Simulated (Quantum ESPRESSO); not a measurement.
# GdP: a ladder in the form of the Hubbard term, part 2 of 2

Two starts of GdP are run at each rung of the form of the Hubbard term.

Quantum ESPRESSO 7.5; PBE with U = 7.5 eV on Gd f (atomic projectors); plane waves with SSSP 1.3 efficiency PBE potentials, no spin-orbit coupling (settings of the first rung).

So far, largest spin moment in the atom's sphere (μB): step 2 (rung 1, start ferro +) 7.02; step 3 (rung 1, start antiferro q=(0,0,1/2) +-) 7.04; step 4 (rung 2, start ferro +) 7.02; step 5 (rung 2, start antiferro q=(0,0,1/2) +-) 7.04.

## Step 6: Rung 3, start ferro +

Level of this step: PBE with U = 7.5 eV on Gd f (ortho-atomic projectors); plane waves with SSSP 1.3 efficiency PBE potentials, no spin-orbit coupling (Quantum ESPRESSO).

File pw.in:

```
&CONTROL
  calculation = 'scf'
  prefix = 'pwscf'
  outdir = './tmp'
  pseudo_dir = './pseudo'
  disk_io = 'nowf'
/
&SYSTEM
  ibrav = 0
  celldm(1) = 8
  nat = 2
  ntyp = 2
  ecutwfc = 50
  ecutrho = 400
  nbnd = 22
  occupations = 'smearing'
  smearing = 'fd'
  degauss = 0.00734986
  nspin = 2
  starting_magnetization(1) = 0.3889
  starting_magnetization(2) = 0
/
&ELECTRONS
  conv_thr = 2d-06
  electron_maxstep = 150
  mixing_beta = 0.3
  mixing_ndim = 4
/
ATOMIC_SPECIES
Gd    157.2500 Gd.paw.z_18.atompaw.wentzcovitch.v1.2.upf
P      30.9738 P.pbe-n-rrkjus_psl.1.0.0.UPF
CELL_PARAMETERS alat
   0.0000000000000    0.6779244883776    0.6779244883776
   0.6779244883776    0.0000000000000    0.6779244883776
   0.6779244883776    0.6779244883776    0.0000000000000
ATOMIC_POSITIONS crystal
Gd      0.0000000000    0.0000000000    0.0000000000
P       0.5000000000    0.5000000000    0.5000000000
K_POINTS automatic
8 8 8 0 0 0
HUBBARD {ortho-atomic}
U Gd-4f 7.5000
```

Run with:

```
$ OMP_NUM_THREADS=1 mpirun -n 2 pw.x -nk 2 -in pw.in > pw.out
```

Output:

```text
     [... lines left out ...]
Program PWSCF v.7.5 starts
     [... lines left out ...]
     number of atoms/cell      =            2
     [... lines left out ...]
     number of electrons       =        23.00
     number of Kohn-Sham states=           22
     kinetic-energy cutoff     =      50.0000  Ry
     charge density cutoff     =     400.0000  Ry
     scf convergence threshold =      2.0E-06
     [... lines left out ...]
     48 Sym. Ops., with inversion, found
     [... lines left out ...]
     number of k points=    29  Fermi-Dirac smearing, width (Ry)=  0.0073
     [... lines left out ...]
     iteration #  7     ecut=    50.00 Ry     beta= 0.30
     [... lines left out ...]
     Magnetic moment per site  (integrated on atomic sphere of radius R)
     atom   1 (R=0.280)  charge= 15.2666  magn=  7.0108
     atom   2 (R=0.280)  charge=  4.1466  magn= -0.1039
     [... lines left out ...]
     Tr[ns(  1)] (up, down, total) =   6.95550  0.02706  6.98256
     [... lines left out ...]
     the Fermi energy is    11.0040 ev
!    total energy              =    -698.25169482 Ry
     estimated scf accuracy    <       0.00000110 Ry
     smearing contrib. (-TS)   =      -0.00060097 Ry
     [... lines left out ...]
     total magnetization       =     7.01 Bohr mag/cell
     absolute magnetization    =     7.23 Bohr mag/cell
     convergence has been achieved in   7 iterations
```

Elapsed: 17 s, on 2 MPI ranks of AMD EPYC 9B45 (Zen 5), shared host; peak memory 0.59 GiB; 33 s of CPU time.

This step gave:

```yaml
magnetization: 7.007 μB
final_state: ferromagnetic
largest_moment: 7.011 μB
```

## Step 7: Rung 3, start antiferro q=(0,0,1/2) +-

File pw.in:

```
&CONTROL
  calculation = 'scf'
  prefix = 'pwscf'
  outdir = './tmp'
  pseudo_dir = './pseudo'
  disk_io = 'nowf'
/
&SYSTEM
  ibrav = 0
  celldm(1) = 8
  nat = 4
  ntyp = 3
  ecutwfc = 50
  ecutrho = 400
  nbnd = 32
  occupations = 'smearing'
  smearing = 'fd'
  degauss = 0.00734986
  nspin = 2
  starting_magnetization(1) = 0.3889
  starting_magnetization(2) = -0.3889
  starting_magnetization(3) = 0
/
&ELECTRONS
  conv_thr = 4d-06
  electron_maxstep = 150
  mixing_beta = 0.3
  mixing_ndim = 4
/
ATOMIC_SPECIES
Gd1   157.2500 Gd.paw.z_18.atompaw.wentzcovitch.v1.2.upf
Gd2   157.2500 Gd.paw.z_18.atompaw.wentzcovitch.v1.2.upf
P      30.9738 P.pbe-n-rrkjus_psl.1.0.0.UPF
CELL_PARAMETERS alat
   0.0000000000000    0.6779244883776    0.6779244883776
   0.6779244883776    0.0000000000000    0.6779244883776
   1.3558489767552    1.3558489767552    0.0000000000000
ATOMIC_POSITIONS crystal
Gd1     0.0000000000    0.0000000000    0.0000000000
Gd2     0.0000000000    0.0000000000    0.5000000000
P       0.5000000000    0.5000000000    0.2500000000
P       0.5000000000    0.5000000000    0.7500000000
K_POINTS automatic
8 8 4 0 0 0
HUBBARD {ortho-atomic}
U Gd1-4f 7.5000
U Gd2-4f 7.5000
```

Output:

```text
     [... lines left out ...]
Program PWSCF v.7.5 starts
     [... lines left out ...]
     number of atoms/cell      =            4
     [... lines left out ...]
     number of electrons       =        46.00
     number of Kohn-Sham states=           32
     kinetic-energy cutoff     =      50.0000  Ry
     charge density cutoff     =     400.0000  Ry
     scf convergence threshold =      4.0E-06
     [... lines left out ...]
     12 Sym. Ops., with inversion, found
     [... lines left out ...]
     number of k points=    35  Fermi-Dirac smearing, width (Ry)=  0.0073
     [... lines left out ...]
     iteration #  8     ecut=    50.00 Ry     beta= 0.30
     [... lines left out ...]
     Magnetic moment per site  (integrated on atomic sphere of radius R)
     atom   1 (R=0.280)  charge= 15.2670  magn=  7.0349
     atom   2 (R=0.280)  charge= 15.2667  magn= -7.0349
     atom   3 (R=0.280)  charge=  4.1465  magn=  0.0001
     atom   4 (R=0.280)  charge=  4.1465  magn=  0.0001
     [... lines left out ...]
     Tr[ns(  1)] (up, down, total) =   6.95557  0.02532  6.98089
     [... lines left out ...]
     Tr[ns(  2)] (up, down, total) =   0.02531  6.95558  6.98089
     [... lines left out ...]
     the Fermi energy is    10.9997 ev
!    total energy              =   -1396.50439462 Ry
     estimated scf accuracy    <       0.00000311 Ry
     smearing contrib. (-TS)   =      -0.00107515 Ry
     [... lines left out ...]
     total magnetization       =     0.00 Bohr mag/cell
     absolute magnetization    =    14.47 Bohr mag/cell
     convergence has been achieved in   8 iterations
```

The job ended after 68 s (2 MPI ranks; peak memory 1.2 GiB).

This step gave:

```
magnetization  : 0 μB
final state    : antiferromagnetic
largest moment : 7.035 μB
```

## Step 8: Rung 4, start ferro +

File pw.in:

```
&CONTROL
  calculation = 'scf'
  prefix = 'pwscf'
  outdir = './tmp'
  pseudo_dir = './pseudo'
  disk_io = 'nowf'
/
&SYSTEM
  ibrav = 0
  celldm(1) = 8
  nat = 2
  ntyp = 2
  ecutwfc = 50
  ecutrho = 400
  nbnd = 22
  occupations = 'smearing'
  smearing = 'fd'
  degauss = 0.00734986
  nspin = 2
  starting_magnetization(1) = 0.3889
  starting_magnetization(2) = 0
/
&ELECTRONS
  conv_thr = 2d-06
  electron_maxstep = 150
  mixing_beta = 0.3
  mixing_ndim = 4
/
ATOMIC_SPECIES
Gd    157.2500 Gd.paw.z_18.atompaw.wentzcovitch.v1.2.upf
P      30.9738 P.pbe-n-rrkjus_psl.1.0.0.UPF
CELL_PARAMETERS alat
   0.0000000000000    0.6779244883776    0.6779244883776
   0.6779244883776    0.0000000000000    0.6779244883776
   0.6779244883776    0.6779244883776    0.0000000000000
ATOMIC_POSITIONS crystal
Gd      0.0000000000    0.0000000000    0.0000000000
P       0.5000000000    0.5000000000    0.5000000000
K_POINTS automatic
8 8 8 0 0 0
HUBBARD {atomic}
U Gd-4f 8.2000
J0 Gd-4f 0.7000
```

Output:

```text
     [... lines left out ...]
Program PWSCF v.7.5 starts
     [... lines left out ...]
     number of atoms/cell      =            2
     [... lines left out ...]
     number of electrons       =        23.00
     number of Kohn-Sham states=           22
     kinetic-energy cutoff     =      50.0000  Ry
     charge density cutoff     =     400.0000  Ry
     scf convergence threshold =      2.0E-06
     [... lines left out ...]
     48 Sym. Ops., with inversion, found
     [... lines left out ...]
     number of k points=    29  Fermi-Dirac smearing, width (Ry)=  0.0073
     [... lines left out ...]
     iteration #  7     ecut=    50.00 Ry     beta= 0.30
     [... lines left out ...]
     Magnetic moment per site  (integrated on atomic sphere of radius R)
     atom   1 (R=0.280)  charge= 15.2695  magn=  7.0195
     atom   2 (R=0.280)  charge=  4.1486  magn= -0.1070
     [... lines left out ...]
     Tr[ns(  1)] (up, down, total) =   7.00994  0.02046  7.03040
     [... lines left out ...]
     the Fermi energy is    11.0047 ev
!    total energy              =    -698.26778572 Ry
     estimated scf accuracy    <       0.00000129 Ry
     smearing contrib. (-TS)   =      -0.00059332 Ry
     [... lines left out ...]
     total magnetization       =     7.01 Bohr mag/cell
     absolute magnetization    =     7.24 Bohr mag/cell
     convergence has been achieved in   7 iterations
```

The job ended after 17 s (2 MPI ranks; peak memory 0.59 GiB; 33 s of CPU time).

This step gave:

```yaml
magnetization: 7.006 μB
final_state: ferromagnetic
largest_moment: 7.019 μB
```

## Step 9: Rung 4, start antiferro q=(0,0,1/2) +-

File pw.in:

```
&CONTROL
  calculation = 'scf'
  prefix = 'pwscf'
  outdir = './tmp'
  pseudo_dir = './pseudo'
  disk_io = 'nowf'
/
&SYSTEM
  ibrav = 0
  celldm(1) = 8
  nat = 4
  ntyp = 3
  ecutwfc = 50
  ecutrho = 400
  nbnd = 32
  occupations = 'smearing'
  smearing = 'fd'
  degauss = 0.00734986
  nspin = 2
  starting_magnetization(1) = 0.3889
  starting_magnetization(2) = -0.3889
  starting_magnetization(3) = 0
/
&ELECTRONS
  conv_thr = 4d-06
  electron_maxstep = 150
  mixing_beta = 0.3
  mixing_ndim = 4
/
ATOMIC_SPECIES
Gd1   157.2500 Gd.paw.z_18.atompaw.wentzcovitch.v1.2.upf
Gd2   157.2500 Gd.paw.z_18.atompaw.wentzcovitch.v1.2.upf
P      30.9738 P.pbe-n-rrkjus_psl.1.0.0.UPF
CELL_PARAMETERS alat
   0.0000000000000    0.6779244883776    0.6779244883776
   0.6779244883776    0.0000000000000    0.6779244883776
   1.3558489767552    1.3558489767552    0.0000000000000
ATOMIC_POSITIONS crystal
Gd1     0.0000000000    0.0000000000    0.0000000000
Gd2     0.0000000000    0.0000000000    0.5000000000
P       0.5000000000    0.5000000000    0.2500000000
P       0.5000000000    0.5000000000    0.7500000000
K_POINTS automatic
8 8 4 0 0 0
HUBBARD {atomic}
U Gd1-4f 8.2000
J0 Gd1-4f 0.7000
U Gd2-4f 8.2000
J0 Gd2-4f 0.7000
```

Output:

```text
     [... lines left out ...]
Program PWSCF v.7.5 starts
     [... lines left out ...]
     number of atoms/cell      =            4
     [... lines left out ...]
     number of electrons       =        46.00
     number of Kohn-Sham states=           32
     kinetic-energy cutoff     =      50.0000  Ry
     charge density cutoff     =     400.0000  Ry
     scf convergence threshold =      4.0E-06
     [... lines left out ...]
     12 Sym. Ops., with inversion, found
     [... lines left out ...]
     number of k points=    35  Fermi-Dirac smearing, width (Ry)=  0.0073
     [... lines left out ...]
     iteration #  9     ecut=    50.00 Ry     beta= 0.30
     [... lines left out ...]
     Magnetic moment per site  (integrated on atomic sphere of radius R)
     atom   1 (R=0.280)  charge= 15.2693  magn=  7.0406
     atom   2 (R=0.280)  charge= 15.2692  magn= -7.0406
     atom   3 (R=0.280)  charge=  4.1492  magn=  0.0000
     atom   4 (R=0.280)  charge=  4.1492  magn=  0.0000
     [... lines left out ...]
     Tr[ns(  1)] (up, down, total) =   7.01003  0.01924  7.02927
     [... lines left out ...]
     Tr[ns(  2)] (up, down, total) =   0.01924  7.01003  7.02926
     [... lines left out ...]
     the Fermi energy is    10.9989 ev
!    total energy              =   -1396.53657944 Ry
     estimated scf accuracy    <       0.00000202 Ry
     smearing contrib. (-TS)   =      -0.00106439 Ry
     [... lines left out ...]
     total magnetization       =     0.00 Bohr mag/cell
     absolute magnetization    =    14.45 Bohr mag/cell
     convergence has been achieved in   9 iterations
```

Elapsed: 74 s, on 2 MPI ranks; peak memory 1.2 GiB.

Numbers from this step:

```yaml
magnetization: 0 μB
final_state: antiferromagnetic
largest_moment: 7.041 μB
```

## Step 10: Rung 5, start ferro +

File pw.in:

```
&CONTROL
  calculation = 'scf'
  prefix = 'pwscf'
  outdir = './tmp'
  pseudo_dir = './pseudo'
  disk_io = 'nowf'
/
&SYSTEM
  ibrav = 0
  celldm(1) = 8
  nat = 2
  ntyp = 2
  ecutwfc = 50
  ecutrho = 400
  nbnd = 22
  occupations = 'smearing'
  smearing = 'fd'
  degauss = 0.00734986
  nspin = 2
  starting_magnetization(1) = 0.3889
  starting_magnetization(2) = 0
/
&ELECTRONS
  conv_thr = 2d-06
  electron_maxstep = 150
  mixing_beta = 0.3
  mixing_ndim = 4
/
ATOMIC_SPECIES
Gd    157.2500 Gd.paw.z_18.atompaw.wentzcovitch.v1.2.upf
P      30.9738 P.pbe-n-rrkjus_psl.1.0.0.UPF
CELL_PARAMETERS alat
   0.0000000000000    0.6779244883776    0.6779244883776
   0.6779244883776    0.0000000000000    0.6779244883776
   0.6779244883776    0.6779244883776    0.0000000000000
ATOMIC_POSITIONS crystal
Gd      0.0000000000    0.0000000000    0.0000000000
P       0.5000000000    0.5000000000    0.5000000000
K_POINTS automatic
8 8 8 0 0 0
HUBBARD {atomic}
U Gd-4f 8.2000
J Gd-4f 0.7000
```

Output:

```text
     [... lines left out ...]
Program PWSCF v.7.5 starts
     [... lines left out ...]
     number of atoms/cell      =            2
     [... lines left out ...]
     number of electrons       =        23.00
     number of Kohn-Sham states=           22
     kinetic-energy cutoff     =      50.0000  Ry
     charge density cutoff     =     400.0000  Ry
     scf convergence threshold =      2.0E-06
     [... lines left out ...]
     48 Sym. Ops., with inversion, found
     [... lines left out ...]
     number of k points=    29  Fermi-Dirac smearing, width (Ry)=  0.0073
     [... lines left out ...]
     iteration #  7     ecut=    50.00 Ry     beta= 0.30
     [... lines left out ...]
     Magnetic moment per site  (integrated on atomic sphere of radius R)
     atom   1 (R=0.280)  charge= 15.2703  magn=  7.0167
     atom   2 (R=0.280)  charge=  4.1488  magn= -0.1060
     [... lines left out ...]
     Tr[ns(  1)] (up, down, total) =   7.00994  0.02529  7.03523
     [... lines left out ...]
     the Fermi energy is    10.9980 ev
!    total energy              =    -698.26895792 Ry
     estimated scf accuracy    <       0.00000101 Ry
     smearing contrib. (-TS)   =      -0.00058389 Ry
     [... lines left out ...]
     total magnetization       =     7.00 Bohr mag/cell
     absolute magnetization    =     7.23 Bohr mag/cell
     convergence has been achieved in   7 iterations
```

Elapsed: 17 s, on 2 MPI ranks; peak memory 0.59 GiB.

Numbers from this step:

```yaml
magnetization: 7.004 μB
final_state: ferromagnetic
largest_moment: 7.017 μB
```

## Step 11: Rung 5, start antiferro q=(0,0,1/2) +-

File pw.in:

```
&CONTROL
  calculation = 'scf'
  prefix = 'pwscf'
  outdir = './tmp'
  pseudo_dir = './pseudo'
  disk_io = 'nowf'
/
&SYSTEM
  ibrav = 0
  celldm(1) = 8
  nat = 4
  ntyp = 3
  ecutwfc = 50
  ecutrho = 400
  nbnd = 32
  occupations = 'smearing'
  smearing = 'fd'
  degauss = 0.00734986
  nspin = 2
  starting_magnetization(1) = 0.3889
  starting_magnetization(2) = -0.3889
  starting_magnetization(3) = 0
/
&ELECTRONS
  conv_thr = 4d-06
  electron_maxstep = 150
  mixing_beta = 0.3
  mixing_ndim = 4
/
ATOMIC_SPECIES
Gd1   157.2500 Gd.paw.z_18.atompaw.wentzcovitch.v1.2.upf
Gd2   157.2500 Gd.paw.z_18.atompaw.wentzcovitch.v1.2.upf
P      30.9738 P.pbe-n-rrkjus_psl.1.0.0.UPF
CELL_PARAMETERS alat
   0.0000000000000    0.6779244883776    0.6779244883776
   0.6779244883776    0.0000000000000    0.6779244883776
   1.3558489767552    1.3558489767552    0.0000000000000
ATOMIC_POSITIONS crystal
Gd1     0.0000000000    0.0000000000    0.0000000000
Gd2     0.0000000000    0.0000000000    0.5000000000
P       0.5000000000    0.5000000000    0.2500000000
P       0.5000000000    0.5000000000    0.7500000000
K_POINTS automatic
8 8 4 0 0 0
HUBBARD {atomic}
U Gd1-4f 8.2000
J Gd1-4f 0.7000
U Gd2-4f 8.2000
J Gd2-4f 0.7000
```

Output:

```text
     [... lines left out ...]
Program PWSCF v.7.5 starts
     [... lines left out ...]
     number of atoms/cell      =            4
     [... lines left out ...]
     number of electrons       =        46.00
     number of Kohn-Sham states=           32
     kinetic-energy cutoff     =      50.0000  Ry
     charge density cutoff     =     400.0000  Ry
     scf convergence threshold =      4.0E-06
     [... lines left out ...]
     12 Sym. Ops., with inversion, found
     [... lines left out ...]
     number of k points=    35  Fermi-Dirac smearing, width (Ry)=  0.0073
     [... lines left out ...]
     iteration #  8     ecut=    50.00 Ry     beta= 0.30
     [... lines left out ...]
     Magnetic moment per site  (integrated on atomic sphere of radius R)
     atom   1 (R=0.280)  charge= 15.2707  magn=  7.0396
     atom   2 (R=0.280)  charge= 15.2704  magn= -7.0395
     atom   3 (R=0.280)  charge=  4.1487  magn= -0.0001
     atom   4 (R=0.280)  charge=  4.1487  magn= -0.0001
     [... lines left out ...]
     Tr[ns(  1)] (up, down, total) =   7.01003  0.02374  7.03377
     [... lines left out ...]
     Tr[ns(  2)] (up, down, total) =   0.02373  7.01003  7.03376
     [... lines left out ...]
     the Fermi energy is    10.9898 ev
!    total energy              =   -1396.53877506 Ry
     estimated scf accuracy    <       0.00000306 Ry
     smearing contrib. (-TS)   =      -0.00106743 Ry
     [... lines left out ...]
     total magnetization       =    -0.00 Bohr mag/cell
     absolute magnetization    =    14.45 Bohr mag/cell
     convergence has been achieved in   8 iterations
```

Elapsed: 67 s, on 2 MPI ranks; peak memory 0.72 GiB.

Read from the output:

```
magnetization  : 0 μB
final state    : antiferromagnetic
largest moment : 7.040 μB
```

## Step 12: The rungs together

Ladder, by row:

```csv
rung,U,state from the first start,state from the second start,second less first (meV a seeded atom),"moment, first (μB)","moment, second (μB)",CPU time (s)
1,Gd f U 7.5 Dudarev atomic,ferromagnetic,antiferromagnetic,-5.846,7.017,7.04,170.8
2,Gd f U 7.5 Dudarev norm-atomic,ferromagnetic,antiferromagnetic,-5.835,7.017,7.039,168.4
3,Gd f U 7.5 Dudarev ortho-atomic,ferromagnetic,antiferromagnetic,-6.837,7.011,7.035,169.3
4,Gd f U 8.2 J 0.7 with J0 atomic,ferromagnetic,antiferromagnetic,-6.857,7.019,7.041,180.6
5,Gd f U 8.2 J 0.7 Liechtenstein atomic,ferromagnetic,antiferromagnetic,-5.845,7.017,7.04,167.6
```

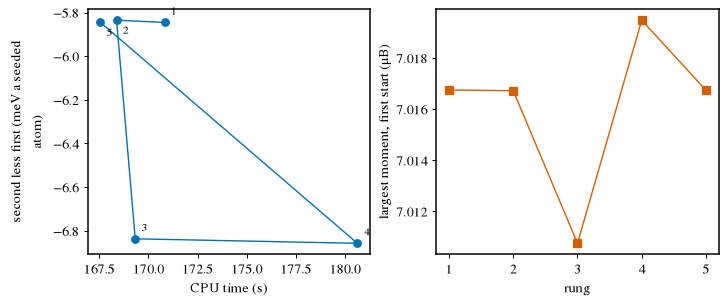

Result against cost, rungs numbered as in the table, and the moment by rung.

## Step 13: Summary of results

| Item | Value |
| --- | --- |
| range of the largest moment, first start | 7.01 to 7.02 μB; second start 7.03 to 7.04 μB |
| range of CPU time | 2.8 min to 3 min |
| range of the energy difference | -6.86 to -5.84 meV a seeded atom |

What this shows: At one U the projectors alone (rungs 1, 2 and 3) move the moment of the first start from 7.011 to 7.017 μB and the difference from -6.84 to -5.84 meV. The last rungs raise U by J and add J in two forms, which give 7.02 and 7.02 μB. The 4f shell is half filled, so the spin-only picture is fair. Energies are free energies at an electronic temperature of 1160 K, which lowers moments and differences where the moments are itinerant.

[Logs and program files are shortened in this print: banners, set-up blocks, solver, clock and traceback lines can be left out without a mark of their own.]

[Logs are printed without paths, hosts, clocks, repeated set-up lines and the standing remarks that a program may print on its own settings, such as how far it seeks lower states.]

[Hosts, paths, dates, database ids (printed as entryN), source tags and the programs' standing remarks are cut or masked in the printed files.]

[Where a cell is said to come from a database of computed structures, the database is the Materials Project.]
